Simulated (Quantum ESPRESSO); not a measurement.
# Phonon branches of Cs

Cs, cubic, space group Im3̄m (No. 229), a = 6.157 Å. The phonons were computed with PBE in Quantum ESPRESSO by density-functional perturbation theory on 4 × 4 × 4 wavevectors (a plane-wave cutoff of 748 eV and 8 × 8 × 8 k-points), at the computed lattice constants. The density of states beside it is slightly smoothed.

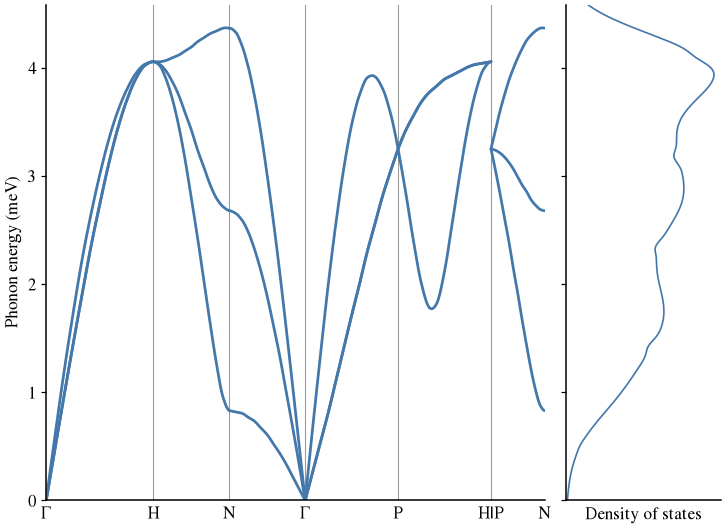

## Read from the plot

1. What do the slopes of the acoustic branches at Γ tell?
2. Which of the acoustic branches coincide along a line from Γ?
3. What is the highest frequency on the path, in meV and in cm⁻¹?
4. How many atoms does the primitive cell hold, judging by the number of branches?

## Answers

1. The slopes of the acoustic branches next to Γ give speeds of sound towards H of 0.9 km/s for the two transverse waves and 1.1 km/s for the longitudinal one.
2. Along Γ–P, for example, the two lowest branches coincide: they are the transverse acoustic pair, which reaches 3.2 meV at P.
3. 4.4 meV, which is 35.2 cm⁻¹.
4. One: there are 3 branches, three for each atom.

Wall times in the study that this comes from, which may hold more runs than are used here (PBE, Cs, 1 atom, k-mesh 8×8×8, cutoff 55 Ry), on shared hosts:

| program | run | q-mesh | hardware | wall time |
| --- | --- | --- | --- | --- |
| Quantum ESPRESSO's pw.x | SCF | – | 4 MPI ranks of Arm Neoverse V1 | 9.3 s |
| Quantum ESPRESSO's ph.x | phonons by linear response | 4×4×4 | 4 MPI ranks of Arm Neoverse V1 | 25 min |
| Quantum ESPRESSO's matdyn.x | phonon dispersion | 4×4×4 | 1 thread of Arm Neoverse V1 | 0.46 s |

Each time is that of one step. Some steps read the files of earlier runs, which need not all be listed here.

[This study's Quantum ESPRESSO runs used version 7.5.]
